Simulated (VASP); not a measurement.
## BeSnTe2: pressure against volume, fitted and tested on a withheld row

System: BeSnTe2, 2 Te, 1 Sn and 1 Be in the cell, space group P4/mmm. It takes the structure of COD entry 1537798, SnS (space group 225 there), with some of its atoms replaced by other elements, volume scaled by an estimate. From the study “A VASP study of BeSnTe2 (PBE): structure first, properties next”.

Method: PBE; plane waves and PAW (Te, Sn_d, Be); invented cell (VASP 6.6.1). Settings shared by all rows: PAW datasets (Te, Sn_d, Be), PAW release PBE 64, 5×5×4 k-mesh, ENCUT 400 eV, ISMEAR -1, SIGMA 0.05 eV. The other levels ran on the cell relaxed with PBE, and without spin-orbit coupling unless named. Spin-orbit coupling is left out, and with elements this heavy it would split and shift bands near the Fermi level. The k-sampling is coarse for a metal, so the Fermi level, pressures and the shape of the cell carry errors. All values are for a static lattice at zero temperature.

Each row is one run; the cell is scaled evenly and the fractional positions agree within 0.0002.

The table, with one value held back:

| volume (Å³/atom) | pressure (GPa) |
| --- | --- |
| 25.183 | 3.481 |
| 25.719 | 2.180 |
| 26.255 | ? |
| 26.791 | -0.017 |
| 27.326 | -0.947 |
| 27.862 | -1.774 |
| 28.398 | -2.514 |

Choose a law, fit it, and give the withheld pressure (volume = 26.255 Å³/atom).

**Law.** The bulk modulus is B = −dP/d ln V, and it changes with volume, so the pressure is fitted as a parabola in u = ln(V/26.791). In symbols, P = c0 + c1 u + c2 u², with pressure in GPa.

**Fit.** Least squares on 6 rows gives c0 = -0.017333, c1 = -49.396 and c2 = 113.568.

| volume (Å³/atom) | u | computed | fit | computed − fit |
| --- | --- | --- | --- | --- |
| 25.183 | -0.061897 | 3.481 | 3.4752 | 0.0058 |
| 25.719 | -0.040836 | 2.180 | 2.1892 | -0.0092 |
| 26.791 | 0 | -0.017 | -0.0173 | 0.0003 |
| 27.326 | 0.019773 | -0.947 | -0.9496 | 0.0026 |
| 27.862 | 0.039198 | -1.774 | -1.7791 | 0.0051 |
| 28.398 | 0.058253 | -2.514 | -2.5094 | -0.0046 |

At V = 26.791, where u = 0, the slope gives B = −dP/d ln V = 49.4 GPa. The fit crosses zero pressure at u = -3.5e-4, V = 26.78 Å³/atom.

Shape and fractional positions are held, so this modulus can lie above that of a cell free to relax.

**Prediction.** At volume = 26.255 Å³/atom, u = -0.02021, so the law predicts 1.0273 GPa. The computed value is 1.020 GPa, 0.0073 below the prediction (0.7 % of it). The row lies between fitted rows, so this is an interpolation. The miss is 1.4 times the rms residual of the fit, 0.0053.

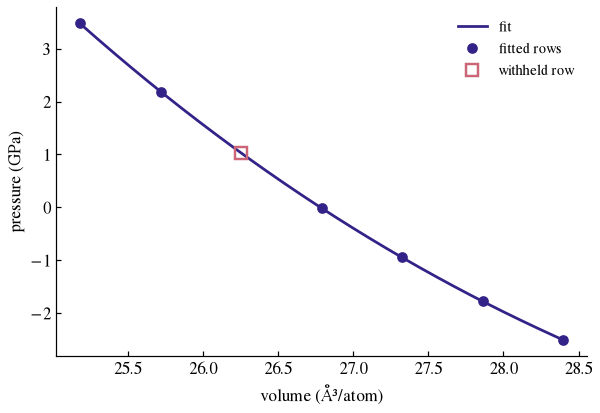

The rows, the fitted law and the withheld row.

Wall times in the study that this comes from, which may hold more runs than are used here (VASP, SCF, PBE, BeSnTe2, 4 atoms, k-mesh 5×5×4, cutoff 400 eV): 7 runs, 13 to 16 s each, on 2 MPI ranks of Intel Xeon Platinum 8375C at 2.90GHz (Ice Lake), shared host.

[Hosts, paths, dates, database ids (printed as entryN), source tags and the programs' standing remarks are cut or masked in the printed files.]

[A measured line is paired with the nearest computed mode of its activity, which favours agreement.]

[In band tables of VASP the shares of atoms and orbitals are scaled to a sum of 1 inside the atoms' spheres.]
